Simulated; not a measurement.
**Run report: TaSi$_{2}$, single-point calculation**

- system: TaSi$_{2}$ (9 atoms in the cell)
- method: DFT, PBE, plane waves, PAW, no spin polarisation

The structure derives from a Materials Project entry.

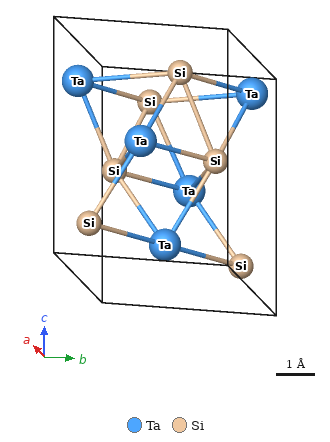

The input geometry (ball-and-stick view of the cell of the calculation, seen at an oblique angle).

## The input
```yaml
crystal:
  lattice:
    - [4.8055146153, 0.0, 0.0]
    - [-2.4027573077, 4.1616977352, 0.0]
    - [0.0, 0.0, 6.5972349534]
  atoms:
    - { symbol: Ta, position: [0.5, 0.5, 0.1666666667] }
    - { symbol: Ta, position: [0.5, 0.0, 0.8333333333] }
    - { symbol: Ta, position: [0.0, 0.5, 0.5] }
    - { symbol: Si, position: [0.317836317, 0.1589181585, 0.5] }
    - { symbol: Si, position: [0.1589181585, 0.317836317, 0.8333333333] }
    - { symbol: Si, position: [0.1589181585, 0.8410818415, 0.1666666667] }
    - { symbol: Si, position: [0.682163683, 0.8410818415, 0.5] }
    - { symbol: Si, position: [0.8410818415, 0.682163683, 0.8333333333] }
    - { symbol: Si, position: [0.8410818415, 0.1589181585, 0.1666666667] }
basis:
  ecutwfc: 420
kpoints:
  mp_grid: { grid: [9, 9, 6] }
hamiltonian:
  xc: pbe
scf:
  occupations: { method: gaussian, width: 0.1 }
  initial_density: { chi_scale: 0.0 }
output:
  forces: true
  eigenvalues: true
  stress: true
```

Command:
```bash
dft run input.yaml --threads 4 --pin off --max-ram 8192MiB --backend cpu --events-out ev --progress --plain --runs-dir out
```

## The program's output
```
Engine: dft, aarch64-unknown-linux-gnu
Pseudopotentials: kind: paw
Pseudopotential: Ta, paw, valence charge 13, recommended cutoff 420 eV (normal), Ta.paw
Pseudopotential: Si, paw, valence charge 4, recommended cutoff 420 eV (normal), Si.paw
Functional definition: PBE
  parameter kappa = 0.804
  parameter beta = 0.06672455060314922
  exchange = pbe_x(kappa = kappa, mu = beta*pi^2/3)
  correlation = pbe_c(beta = beta)
Crystal: 9 atoms, lattice volume = 131.939 Å³
Basis set: ecut = 420 eV, 2543 PW (Γ), exchange–correlation on 72×72×90 points (8 copies of the dense FFT grid, shifted against one another)
Bands: 41, of which v1, the nominal top of the filled ones, is band 32 counted from 1 (31 counted from 0)
Symmetry: 12 space group operations
Space group: P6222 (ITA 180), of the structure as read, at distance tolerance 5.1e-5 Å
k-points: 48 of 486 (time reversal used)
Non-local potential: Ta, projectors of the file, l = 0: 3, l = 1: 2, l = 2: 2, l = 3: 1
Non-local potential: Si, projectors of the file, l = 0: 2, l = 1: 2, l = 2: 2
PAW form: soft (Blöchl's): semilocal exchange-correlation on the pseudo side does not see the compensation charge
PAW one-centre angular grid: Ta, 590 points (default); XC on 64 Gauss nodes
PAW one-centre angular grid: Si, 110 points (default); XC on 64 Gauss nodes
Initial density: superposition of atomic densities (chi_scale 0, normalization cell)
Initial wavefunctions: pseudopotential atomic-orbital guess
Functional: x = pbe(κ = 0.804, μ = 0.2195149727645171), c = pbe(β = 0.06672455060314922)
SCF iter   1: F=—  HF=-33616.287769 eV  |F-HF|=—  |Δ(HF+E_count)|=         —  Δρ=3.64e-2  dr2=1.48e0  ethr=3.10e-3  ⟨swp⟩=6.9  Hψ=9191  notcnv=0
preconditioner: auto → Kerker (q_TF=auto, 2.412 Å⁻¹)  [metal: Δε(μ)=0.026 eV  Ē_g=7.391 eV  σ=0.100 eV  W_gap=0.15  n_scr=22 (ndim 8)  ℏωp=20.2 eV  f_vac=0.000  D(μ)=4.40/eV (n_scr^D=34)]
SCF iter   2: F=—  HF=-33616.030979 eV  |F-HF|=—  |Δ(HF+E_count)|=   2.57e-1  Δρ=2.21e-2  dr2=5.18e-1  ethr=2.34e-3  ⟨swp⟩=2.2  Hψ=2641  notcnv=0  defer=130
SCF iter   3: F=—  HF=-33615.926805 eV  |F-HF|=—  |Δ(HF+E_count)|=   1.04e-1  Δρ=3.86e-3  dr2=1.83e-2  ethr=8.21e-4  ⟨swp⟩=3.0  Hψ=3490  notcnv=0  defer=143
SCF iter   4: F=—  HF=-33615.921281 eV  |F-HF|=—  |Δ(HF+E_count)|=   5.52e-3  Δρ=4.94e-4  dr2=2.95e-4  ethr=2.90e-5  ⟨swp⟩=2.9  Hψ=2788  notcnv=0  defer=143
SCF iter   5: F=—  HF=-33615.921271 eV  |F-HF|=—  |Δ(HF+E_count)|=   9.96e-6  Δρ=9.10e-5  dr2=1.06e-5  ethr=4.68e-7  ⟨swp⟩=2.9  Hψ=2856  notcnv=0  defer=143
SCF iter   6: F=—  HF=-33615.921253 eV  |F-HF|=—  |Δ(HF+E_count)|=   1.75e-5  Δρ=1.45e-5  dr2=3.85e-7  ethr=1.68e-8  ⟨swp⟩=2.8  Hψ=2937  notcnv=0  defer=144
SCF iter   7: F=-33615.921253 eV  HF=-33615.921253 eV  |F-HF|=3.89e-9  |Δ(HF+E_count)|=   6.74e-8  Δρ=1.90e-6  dr2=6.55e-9  ethr=1.59e-10  ⟨swp⟩=11.6  Hψ=8724  notcnv=0
SCF 1 converged in 7 iterations: F = -33615.921253 eV  dr2 = 6.55e-9
  greatest PAW one-centre occupation: 1.000 electrons in one spin orbital (limit 2), on the Ta atom at site 2 (counted from 0), in its partial waves of l = 0
```

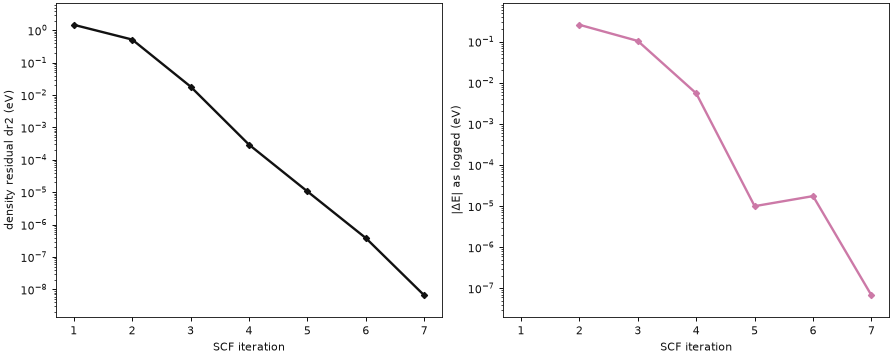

Convergence of the self-consistent field: density residual dr2 and size of the energy change against the SCF iteration. The residual falls at every step.

```
SCF converged after 7 iterations
Free energy (F): -33615.921253 eV
Harris-Foulkes:  -33615.921253 eV  (|F-HF|=3.89e-9)
Internal energy: -33615.898148 eV  (E = F + TS)
E sigma→0 (E₀):  -33615.909701 eV
Entropy (-TS):   -0.023106 eV (-2.567 meV/atom)
Fermi energy:    14.984490 eV
--- Per-component energies (eV) ---
  E_band       = -269.120138
  E_kinetic    = 1359.103140
  E_local      = -2359.417534  (includes V_loc(G=0)·N_el)
  E_nonlocal   = 195.547930
  E_hartree    = 899.413881
  E_xc         = -997.193500
  E_vxc        = -907.198330  (∫ρ·V_xc dr)
  E_paw        = -28267.282766  (= ΣΔE_a)
  E_vpaw       = -355.985421  (= ΣTr[D̂ρ^β])
  E_aug_tail   = 0.000511  (compensation charges beyond the density's cutoff)
  E_ewald      = -4446.069808
  E_smearing   = -0.023106  (= −TS)
  E_closure    = -0.000000  (closes the sum)
  Σ components = -33615.921253   (vs F -33615.921253, Δ=0.00e0)
--- Forces (eV/Å), atoms counted from 1 ---
  atom   1  Ta    -0.00000000    -0.00000000     0.00000000
  atom   2  Ta    -0.00000000    -0.00000000     0.00000000
  atom   3  Ta     0.00000000    -0.00000000     0.00000000
  atom   4  Si    -0.00027716    -0.00016002     0.00000000
  atom   5  Si     0.00000000    -0.00032004    -0.00000000
  atom   6  Si    -0.00027716     0.00016002    -0.00000000
  atom   7  Si     0.00027716     0.00016002    -0.00000000
  atom   8  Si    -0.00000000     0.00032004     0.00000000
  atom   9  Si     0.00027716    -0.00016002     0.00000000
  max |Σ_I F_I| component: 6.90e-17 eV/Å
--- Stress (GPa, compression-positive) ---
       -0.013949      -0.000000       0.000000
       -0.000000      -0.013949      -0.000000
        0.000000      -0.000000       0.083048
  P = ⅓ Tr σ = 0.0184 GPa (0.184 kbar)
--- Band table (eV; the first three rows and the last of 48) ---
  k-point 0: bands = ["-52.7107", "-52.6963", "-52.6963", "-19.3861", "-19.3838", "-19.3838", "-19.3197", "-19.3197", "-19.2294", "-19.2253", "-19.2225", "-19.2225", "1.6890", "4.9766", "4.9766", "8.5023", "9.0120", "9.0120", "9.2007", "9.2007", "10.1792", "11.1673", "11.1673", "11.5289", "12.4428", "12.4428", "12.5025", "12.5025", "12.5376", "12.8143", "12.8143", "13.4867", "15.7133", "17.9173", "17.9173", "18.3175", "18.4611", "18.4885", "18.8089", "18.8089", "18.9221"]
  k-point 1: bands = ["-52.7101", "-52.6994", "-52.6938", "-19.4085", "-19.3816", "-19.3524", "-19.3224", "-19.3217", "-19.2361", "-19.2360", "-19.2272", "-19.2069", "1.7967", "4.1068", "5.8442", "8.5936", "8.7430", "9.1037", "9.3300", "9.5596", "10.1457", "10.3067", "10.9218", "11.2331", "12.2885", "12.5291", "12.6477", "12.7502", "12.7978", "12.8962", "13.3386", "13.4346", "16.0781", "17.3178", "17.8679", "18.2575", "18.4850", "18.4877", "18.7207", "18.8745", "18.9376"]
  k-point 2: bands = ["-52.7084", "-52.7027", "-52.6922", "-19.4242", "-19.3690", "-19.3330", "-19.3255", "-19.3177", "-19.2553", "-19.2410", "-19.2321", "-19.1954", "2.1146", "3.3043", "6.6254", "8.5659", "8.8547", "9.2133", "9.2254", "9.6375", "10.0478", "10.2957", "10.3407", "10.6313", "12.2512", "12.4637", "12.5975", "12.7646", "12.8754", "13.0343", "13.3233", "14.7595", "16.6137", "17.4778", "17.4981", "17.9008", "18.3875", "18.4128", "18.6178", "18.8625", "18.8940"]
  k-point 47: bands = ["-52.7058", "-52.6987", "-52.6987", "-19.4245", "-19.4002", "-19.4002", "-19.2996", "-19.2996", "-19.2506", "-19.2203", "-19.2203", "-19.2021", "4.5698", "4.5698", "5.1431", "6.0033", "6.0033", "7.1031", "9.7797", "10.2024", "10.2024", "10.4522", "12.2107", "12.2107", "12.4279", "12.4279", "12.4589", "12.6289", "14.2377", "14.2377", "14.8315", "14.8315", "15.9074", "16.5326", "16.5326", "17.2415", "17.7752", "17.7752", "18.3696", "18.4505", "18.4505"]
```

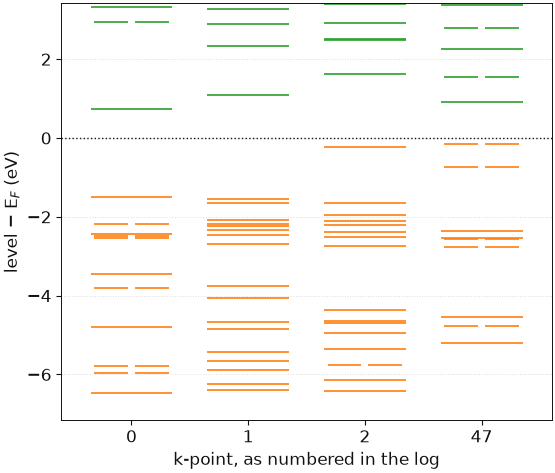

Kohn–Sham levels near the Fermi level (dotted) at the few k-points that the log prints; levels within 0.02 eV of each other stand side by side. The system is metallic on the full mesh.

## Key numbers

- outcome: converged
- space group (tolerance 0.01 Å): P6₂22 (180)
- electrons treated: 63
- free energy: −33615.9213 eV
- Fermi energy: 14.984 eV
- gap on the k-point mesh: none (metallic)
- pressure: 0.02 GPa
- largest force (length of the vector): under 0.001 eV/Å
- hardware: 4 threads of Arm Neoverse V1, 24 GiB of memory available, shared host
- wall time: 7.5 s (CPU time 29 s)
- peak memory: 0.5 GiB

## Remarks

Settings chosen away from the usual ones: scf.initial_density.chi_scale set to 0.0. Spin–orbit coupling is left out, which matters for Ta.
